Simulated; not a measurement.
## Geometry relaxation of Al$_{18}$Si (part 1 of 2)

System: Al$_{18}$Si (slab, 19 atoms in the cell).
Method: DFT PBE, scalar-relativistic, plane waves, PAW, PAW set soft_1, no spin polarisation.

The structure derives from a Materials Project entry. The input holds or restrains some coordinates. Forces given for the steps count only the free coordinates. Figures and captions count atoms from 1; the log counts them from 0 in places.

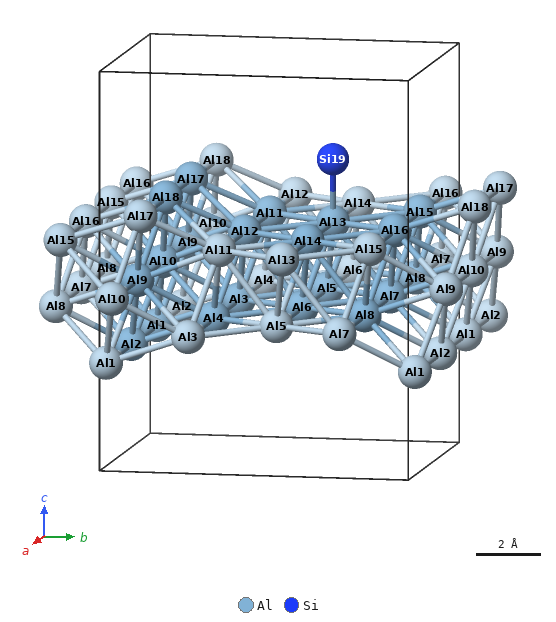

Figure 1. The input geometry (ball-and-stick view of the cell of the calculation, with the vacuum cut short, seen slightly off an axis; neighbours outside the cell are drawn fainter; atoms are numbered from 1 in the order of the input). An atom can appear more than once, as a periodic image.

### Summary

| quantity | value |
| --- | --- |
| outcome | converged under the restraints of the input |
| electrons treated | 58 |
| free energy | −10303.1939 eV |
| work function, top face | 4.53 eV |
| work function, bottom face | 4.20 eV |
| Fermi energy | −0.846 eV |
| gap on the k-point mesh | none (metallic) |
| final volume | 1123.42 Å³ |
| work function (upper face) | 4.53 eV |
| largest force (length of the vector) at the end, held atoms and coordinates included | 1.530 eV/Å |
| hardware | 2 threads of Arm Neoverse V1, 24 GiB of memory available, shared host |
| wall time | 62 s (CPU time 2 min) |
| peak memory | 1.2 GiB |

### Remarks

The program warns: the exchange-correlation potential is rough where the density is thin.

### Input
```yaml
crystal:
  lattice:
    - [5.707086311, 0.0, 0.0]
    - [-1.4267715777, 9.7014842373, 0.0]
    - [0.0, 0.0, 20.2903703481]
  atoms:
    - { symbol: Al, position: [0.2662216041, 0.0648864163, 0.1971378507] }
    - { symbol: Al, position: [0.7662216041, 0.0648864163, 0.1971378507] }
    - { symbol: Al, position: [0.3354806058, 0.3419224231, 0.2462112388] }
    - { symbol: Al, position: [0.8354806058, 0.3419224231, 0.2462112388] }
    - { symbol: Al, position: [0.1493324061, 0.5973296244, 0.2560259164] }
    - { symbol: Al, position: [0.6493324061, 0.5973296244, 0.2560259164] }
    - { symbol: Al, position: [0.4631842064, 0.8527368258, 0.2658405941] }
    - { symbol: Al, position: [0.9631842064, 0.8527368258, 0.2658405941] }
    - { symbol: Al, position: [0.031977207, 0.1277109165, 0.3154271774] }
    - { symbol: Al, position: [0.531977207, 0.1277109165, 0.3154271774] }
    - { symbol: Al, position: [0.0997917582, 0.4042231291, 0.3707799915] }
    - { symbol: Al, position: [0.5997917582, 0.4042231291, 0.3707799915] }
    - { symbol: Al, position: [0.4144000518, 0.6596656508, 0.3785021759] }
    - { symbol: Al, position: [0.9144000518, 0.6596656508, 0.3785021759] }
    - { symbol: Al, position: [0.2263076905, 0.9110819252, 0.3874246333] }
    - { symbol: Al, position: [0.7263076905, 0.9110819252, 0.3874246333] }
    - { symbol: Al, position: [0.296242721, 0.1814071991, 0.4332286793] }
    - { symbol: Al, position: [0.796242721, 0.1814071991, 0.4332286793] }
    - { symbol: Si, position: [0.546242721, 0.6814071991, 0.4862732749] }
basis:
  ecutwfc: 420
kpoints:
  mp_grid: { grid: [5, 3, 1] }
hamiltonian:
  xc: pbe
  pseudopotentials: { kind: paw, paw: { folder: soft_1 } }
scf:
  occupations: { method: gaussian, width: 0.1 }
output:
  forces: true
  eigenvalues: true
  write_density: true
  write_potential: true
  elf: true
  volumetric_format: npy
relax:
  adjacent_minimum: "off"
  f_tol: 0.025
  max_steps: 16
  constraints:
    - { sites: [0, 1, 2, 3, 4, 5, 6, 7, 8, 9, 10, 11, 12, 13, 14, 15, 16, 17] }
    - { sites: [18], fix: xy }
efield:
  axis: 3
  dipole_correction: true
  ramp_width: 0.04
```

Launched with:
```bash
dft run input.yaml --threads 2 --pin off --max-ram 6144MiB --backend cpu --events-out ev --progress --plain --runs-dir out
```

### The program's output
```
Engine: dft, aarch64-unknown-linux-gnu
Pseudopotentials: kind: paw
Pseudopotential: Al, paw, valence charge 3, recommended cutoff 420 eV (normal), [file]
Pseudopotential: Si, paw, valence charge 4, recommended cutoff 420 eV (normal), [file]
Functional definition: PBE
  parameter kappa = 0.804
  parameter beta = 0.06672455060314922
  exchange = pbe_x(kappa = kappa, mu = beta*pi^2/3)
  correlation = pbe_c(beta = beta)
Crystal: 19 atoms, lattice volume = 1123.421 Å³
Basis set: ecut = 420 eV, 22011 PW (Γ), exchange–correlation on 80×144×288 points (8 copies of the dense FFT grid, shifted against one another)
Bands: 48, of which v1, the nominal top of the filled ones, is band 29 counted from 1 (28 counted from 0)
Symmetry: 1 space group operations
Space group: P1 (ITA 1), of the structure as read, at distance tolerance 1.0e-4 Å
k-points: 8 of 15 (time reversal used)
Non-local potential: Al, projectors of the file, l = 0: 2, l = 1: 2, l = 2: 1
Non-local potential: Si, projectors of the file, l = 0: 2, l = 1: 2, l = 2: 1
PAW form: soft (Blöchl's): semilocal exchange-correlation on the pseudo side does not see the compensation charge
PAW one-centre angular grid: Al, 110 points (default); XC on 64 Gauss nodes
PAW one-centre angular grid: Si, 110 points (default); XC on 64 Gauss nodes
Initial density: superposition of atomic densities (neutral atoms: chi_scale 0, normalization atom)
Initial wavefunctions: pseudopotential atomic-orbital guess
Functional: x = pbe(κ = 0.804, μ = 0.2195149727645171), c = pbe(β = 0.06672455060314922)
SCF iter   1: F=—  HF=-10306.097948 eV  |F-HF|=—  |Δ(HF+E_count)|=         —  Δρ=1.53e-2  dr2=1.46e1  ethr=3.10e-3  p=0.000 e·Å  D=1.91e-8 V/Å  ΔV_dip=-0.00 eV  dr2_dipole=1.44e-3  V_vac-E_F(+/−)=6.15/6.15 eV  ⟨swp⟩=8.9  Hψ=2442  notcnv=0
efield: sawtooth ramp at fractional position 0.8217 (placed from the atoms, in the widest stretch of the axis that holds none; the zero of the levels goes with the place), width 0.0400; the density the first Hamiltonian is built on has a dipole p = 0.000 e·Å; the dipole correction subtracts the counter field D = 1.91e-8 V/Å, which shifts the + side's vacuum level by -0.00 eV against the − side's; the planar-averaged density in the ramp window peaks in size at 2.7e-8 e/Å³
preconditioner: auto → LDOS  [metal: Δε(μ)=0.068 eV  Ē_g=5.995 eV  σ=0.100 eV  W_gap=0.34  n_scr=90 (ndim 8)  ℏωp=8.4 eV  f_vac=0.523  D(μ)=9.94/eV (n_scr^D=34)  β→1.0]
SCF iter   2: F=—  HF=-10303.319771 eV  |F-HF|=—  |Δ(HF+E_count)|=    2.78e0  Δρ=7.44e-3  dr2=1.68e0  ethr=3.10e-3  p=-0.178 e·Å  D=-2.87e-2 V/Å  ΔV_dip=0.58 eV  dr2_dipole=1.29e-2  V_vac-E_F(+/−)=4.46/3.88 eV  ⟨swp⟩=3.5  Hψ=916  notcnv=0  defer=77
SCF iter   3: F=—  HF=-10303.205934 eV  |F-HF|=—  |Δ(HF+E_count)|=   1.14e-1  Δρ=1.30e-3  dr2=1.03e-1  ethr=2.89e-3  p=-0.110 e·Å  D=-1.77e-2 V/Å  ΔV_dip=0.36 eV  dr2_dipole=3.19e-3  V_vac-E_F(+/−)=4.72/4.36 eV  ⟨swp⟩=2.6  Hψ=574  notcnv=0  defer=77
SCF iter   4: F=—  HF=-10303.193388 eV  |F-HF|=—  |Δ(HF+E_count)|=   1.25e-2  Δρ=3.26e-4  dr2=4.48e-3  ethr=1.77e-4  p=-0.105 e·Å  D=-1.69e-2 V/Å  ΔV_dip=0.34 eV  dr2_dipole=1.88e-7  V_vac-E_F(+/−)=4.57/4.23 eV  ⟨swp⟩=2.5  Hψ=726  notcnv=0  defer=72
SCF iter   5: F=—  HF=-10303.193668 eV  |F-HF|=—  |Δ(HF+E_count)|=   2.80e-4  Δρ=1.18e-4  dr2=4.16e-4  ethr=7.73e-6  p=-0.103 e·Å  D=-1.66e-2 V/Å  ΔV_dip=0.34 eV  dr2_dipole=1.88e-5  V_vac-E_F(+/−)=4.54/4.20 eV  ⟨swp⟩=2.5  Hψ=596  notcnv=0  defer=72
SCF iter   6: F=—  HF=-10303.193731 eV  |F-HF|=—  |Δ(HF+E_count)|=   6.33e-5  Δρ=3.16e-5  dr2=3.29e-5  ethr=7.17e-7  p=-0.101 e·Å  D=-1.63e-2 V/Å  ΔV_dip=0.33 eV  dr2_dipole=2.16e-7  V_vac-E_F(+/−)=4.53/4.20 eV  ⟨swp⟩=2.5  Hψ=573  notcnv=0  defer=72
SCF iter   7: F=-10303.193740 eV  HF=-10303.193740 eV  |F-HF|=1.04e-7  |Δ(HF+E_count)|=   9.26e-6  Δρ=1.03e-5  dr2=3.22e-6  ethr=2.69e-8  p=-0.101 e·Å  D=-1.62e-2 V/Å  ΔV_dip=0.33 eV  dr2_dipole=1.44e-9  V_vac-E_F(+/−)=4.53/4.20 eV  ⟨swp⟩=35.0  Hψ=4778  notcnv=0
SCF 1 converged in 7 iterations: F = -10303.193740 eV  dr2 = 3.22e-6
  greatest PAW one-centre occupation: 0.730 electrons in one spin orbital (limit 2), on the Si atom at site 18 (counted from 0), in its partial waves of l = 0
relax step   1: F+E_penalty+E_count = -10303.19374049 eV  Δ(F+E_penalty+E_count) = +0.000e0 eV  max|allowed force component| = 4.995e-2 eV/Å  Δτ_max = 0.0000 Å  (7 SCF iters, dr2 threshold 1.56e-5 eV, accepted)
Initial density: handed on by an earlier stage of this run
Initial wavefunctions: those handed on with the density
iter 1 solved again at ethr=2.77e-7 eV; its pass at ethr=3.10e-3 eV (dr2=1.61e-4 eV) is discarded
SCF iter   1: F=—  HF=-10303.193772 eV  |F-HF|=—  |Δ(HF+E_count)|=         —  Δρ=5.14e-5  dr2=1.67e-4  ethr=2.77e-7  p=-0.101 e·Å  D=-1.62e-2 V/Å  ΔV_dip=0.33 eV  dr2_dipole=2.76e-5  V_vac-E_F(+/−)=4.53/4.20 eV  ⟨swp⟩=1.0  Hψ=960  notcnv=0
efield: sawtooth ramp at fractional position 0.8217 (handed on by an earlier solve), width 0.0400; the density the first Hamiltonian is built on has a dipole p = -0.101 e·Å; the dipole correction subtracts the counter field D = -1.62e-2 V/Å, which shifts the + side's vacuum level by +0.33 eV against the − side's; the planar-averaged density in the ramp window peaks in size at 2.7e-7 e/Å³
preconditioner: auto → LDOS  [metal: Δε(μ)=0.024 eV  Ē_g=5.786 eV  σ=0.100 eV  W_gap=0.13  n_scr=90 (ndim 8)  ℏωp=8.4 eV  f_vac=0.548  D(μ)=9.41/eV (n_scr^D=28)  β→1.0]
SCF iter   2: F=—  HF=-10303.193750 eV  |F-HF|=—  |Δ(HF+E_count)|=   2.18e-5  Δρ=1.63e-5  dr2=9.58e-6  ethr=2.77e-7  p=-0.102 e·Å  D=-1.64e-2 V/Å  ΔV_dip=0.33 eV  dr2_dipole=1.08e-6  V_vac-E_F(+/−)=4.53/4.20 eV  ⟨swp⟩=2.4  Hψ=421  notcnv=0
SCF iter   3: F=—  HF=-10303.193861 eV  |F-HF|=—  |Δ(HF+E_count)|=   1.10e-4  Δρ=4.69e-6  dr2=8.16e-7  ethr=1.65e-8  p=-0.101 e·Å  D=-1.63e-2 V/Å  ΔV_dip=0.33 eV  dr2_dipole=1.97e-8  V_vac-E_F(+/−)=4.53/4.20 eV  ⟨swp⟩=2.1  Hψ=524  notcnv=0
SCF iter   4: F=-10303.193861 eV  HF=-10303.193861 eV  |F-HF|=1.72e-8  |Δ(HF+E_count)|=   3.08e-7  Δρ=1.40e-6  dr2=7.88e-8  ethr=1.72e-10  p=-0.101 e·Å  D=-1.63e-2 V/Å  ΔV_dip=0.33 eV  dr2_dipole=2.44e-9  V_vac-E_F(+/−)=4.53/4.20 eV  ⟨swp⟩=17.9  Hψ=3297  notcnv=0
SCF 2 converged in 4 iterations: F = -10303.193861 eV  dr2 = 7.88e-8
relax step   2: F+E_penalty+E_count = -10303.19386092 eV  Δ(F+E_penalty+E_count) = -1.204e-4 eV  max|allowed force component| = 6.630e-3 eV/Å  Δτ_max = 0.0042 Å  (4 SCF iters, accepted)
```

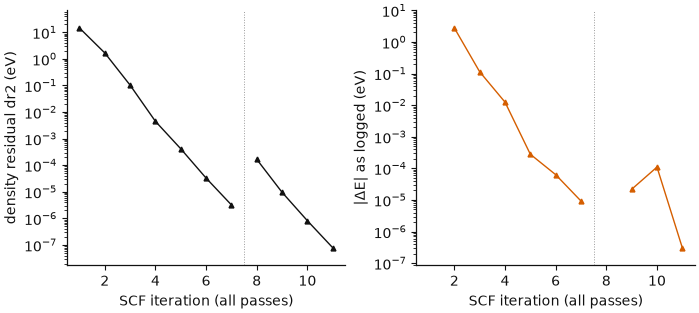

Figure 2. Convergence of the self-consistent field: density residual dr2 and size of the energy change against the SCF iteration. The dotted lines part the SCF passes of the relaxation: geometry steps, rejected trials and re-solves on a re-selected basis. The passes take 7 and 4 iterations.

```
WARN: The output density's exchange-correlation potential varies sharply where the density is thin. Do not read a vacuum level from v_tot or v_xc, or from such a field of the output density. On a cell that repeats whose density bears no net charge and no dipole along the vacuum's axis use v_es (v_loc + v_h of the components); under efield.dipole_correction with no amplitude use v_es + v_field, which holds any external_charges[].barrier, or the levels of the report's work_function block, which leave it out; under a non-zero efield.amplitude the vacuum is tilted and has no level; on a cell that repeats and bears such a dipole with no correction it is tilted too, and efield.dipole_correction with no amplitude gives each side of its ramp a level where efield: is served; in a cell that repeats whose density bears a net charge (total_charge, or a fill off its count) it is curved and has none; of a slab under crystal.periodic whose density bears no net charge use v_es, which has a level on each side, short of where the two are joined; of another it falls or rises all the way out and has none; of a slab beside external_charges read slab_vacuum_level instead, which it has where they leave it neutral. The grid or the basis barely resolves most such structure, and the values can differ between equally converged runs; as a rule a tighter scf.convergence.dr2_threshold does not remove it. Where the density itself ripples (under the LDA too) a higher basis.ecutwfc lessens it. The files hold the spikes' plane waves up to the density's cutoff. Files: v_tot_of_output_density and the like, and their columns of v_z.tsv (output.write_potential); v_xc_of_output_density and the like, and their columns of v_comp_z.tsv (output.write_potential_components). Measured: with its Gaussian average of σ = 0.25 Å subtracted twice, the exchange-correlation potential is over 0.1 eV at 122 of the grid points where the equally averaged density (valence and model cores) is under 1e-3 e/Å³, and 0.267 eV at the most among them, at an averaged density of 9.8e-4 e/Å³. The input density's (outcome.potential() and, of a run that writes arrays, v_tot and v_xc) is over 0.1 eV, so measured, at 126 points of its own thin density, 0.266 eV at the most. See output.write_potential in the manual, Limitations
SCF converged after 4 iterations
Free energy (F): -10303.193861 eV
Harris-Foulkes:  -10303.193861 eV  (|F-HF|=1.72e-8)
Internal energy: -10303.146706 eV  (E = F + TS)
E sigma→0 (E₀):  -10303.170283 eV
Entropy (-TS):   -0.047155 eV (-2.482 meV/atom)
Fermi energy:    -0.845667 eV
Dipole field:    D = -0.016338 V/Å  (p = -0.101434 e·Å, saw-weighted, corrected)
Work function:   Φ+ = 4.5335 eV   Φ− = 4.2020 eV
Levels:          The Fermi level and band energies are counted from a zero that moves with the ramp; work functions are not
```
